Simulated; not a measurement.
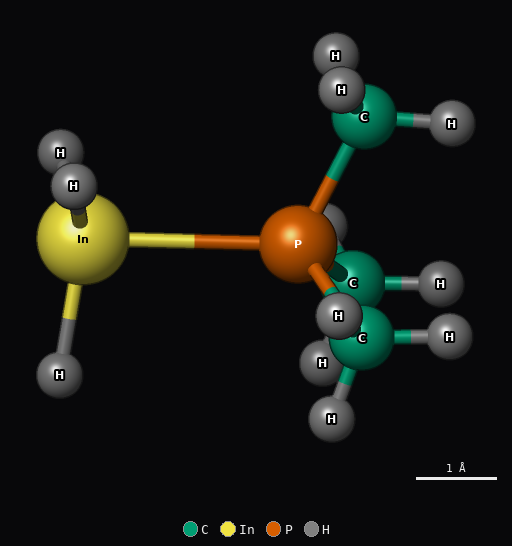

*The structure as given in the input (ball-and-stick view, seen at a tilt). Sticks mark near contacts.*

C3H12InP: single-point calculation

System: C3H12InP, multiplicity 3.
Method: UKS wB97/def2-mTZVP.

The geometry comes from this level: PBE-D4/def2-SVP.

**Output**
```
Functional definition: wB97
  name "wB97"
  cite "Chai & Head-Gordon, J. Chem. Phys. 128, 084106 (2008) doi:10.1063/1.2834918"
  cite "Becke, J. Chem. Phys. 107, 8554 (1997) doi:10.1063/1.475007"
  parameter omega = 0.4/bohr
  parameter cx1 = 1.13116
  parameter cx2 = -2.74915
  parameter cx3 = 12.0900
  parameter cx4 = -5.71642
  parameter css1 = -2.55352
  parameter css2 = 11.8926
  parameter css3 = -26.9452
  parameter css4 = 17.0927
  parameter cos1 = 3.99051
  parameter cos2 = -17.0066
  parameter cos3 = 1.07292
  parameter cos4 = 8.88211
  # The coefficients of nought are those of the uniform gas.
  exchange = spin_sum(e_x_unif_sr(omega)*poly(b97_u_x, 1, cx1, cx2, cx3, cx4)) + exact_x_lr(omega)
  correlation = spin_sum(e_c_pw_same_spin*poly(b97_u_same, 1, css1, css2, css3, css4))
      + integral(e_c_pw_opposite_spin*poly(b97_u_opposite, 1, cos1, cos2, cos3, cos4))
these checks for a lower state are left out or cut short: starts
1665 factors; their error is unknown
588 factors; integrals over basis functions are off by at most 1.4e-5 eV
mean field evaluation 1: about -17759.5719 eV, gradient 3.0e1 eV
mean field evaluation 2: about -17762.3133 eV, gradient 1.9e1 eV
mean field evaluation 4: about -17764.0461 eV, gradient 7.9e-1 eV
mean field evaluation 8: about -17764.0544 eV, gradient 7.3e-2 eV
mean field evaluation 16: about -17763.9693 eV, gradient 9.8e-3 eV
mean field evaluation 32: about -17763.9699 eV, gradient 7.6e-4 eV
mean field -17763.96993778 eV, -652.8138543622 hartree, gradient 4.3e-6 eV, S^2 2.008194; 0 other end points of the search recorded, 0 dependent functions left out
reference -17763.96992153 eV, -652.8138537650 hartree; 34, 32 occupied and 117, 119 virtual orbitals, 1665 factors
Total energy: -17763.96992153 eV, -652.8138537650 hartree
Checks for a lower state left out: starts
```

The run was set up as follows.

**Input file**
```yaml
crystal:
  periodic: [false, false, false]
  atoms:
    - {symbol: C, position_ang: [0.680924, 1.516283, 0.843289]}
    - {symbol: C, position_ang: [-1.670649, -0.170214, 0.809583]}
    - {symbol: C, position_ang: [0.965792, -1.363701, 0.834068]}
    - {symbol: In, position_ang: [0.027756, 0.015659, -2.651522]}
    - {symbol: P, position_ang: [0.000615, -0.002423, 0.053761]}
    - {symbol: H, position_ang: [0.643911, 1.457150, 1.950612]}
    - {symbol: H, position_ang: [0.097290, 2.393323, 0.500500]}
    - {symbol: H, position_ang: [1.730371, 1.655442, 0.516586]}
    - {symbol: H, position_ang: [-2.308519, 0.668244, 0.466794]}
    - {symbol: H, position_ang: [-2.131790, -1.115153, 0.460546]}
    - {symbol: H, position_ang: [-1.623733, -0.169147, 1.918124]}
    - {symbol: H, position_ang: [0.566916, -2.336911, 0.485987]}
    - {symbol: H, position_ang: [2.022125, -1.290885, 0.508112]}
    - {symbol: H, position_ang: [0.916980, -1.319801, 1.941658]}
    - {symbol: H, position_ang: [1.768672, 0.020191, -2.874521]}
    - {symbol: H, position_ang: [-0.840982, 1.527269, -2.857523]}
    - {symbol: H, position_ang: [-0.845656, -1.485315, -2.906037]}
basis:
  gaussian: {orbitals: def2-mTZVP}
magnetization: {spin_polarized: true, initial_magnetization: 2}
hamiltonian: {xc: {name: wB97}}
scf: {omitted_lower_state_checks: [starts]}
```

Command:
```bash
dft run in.yaml --threads 4 --pin off --events-out ev --progress --plain --max-ram 4787MiB
```

**Key numbers**

| quantity | value |
| --- | --- |
| outcome | converged |
| total energy | −17763.9699 eV |
| ⟨S²⟩ | 2.008 |
| SCF solution under orbital rotations | stable |
| hardware | 4 threads of Arm Neoverse V1, 95 GiB of memory available, shared host |
| wall time | 44 s (CPU time 2.9 min) |
| peak memory | 0.91 GiB |
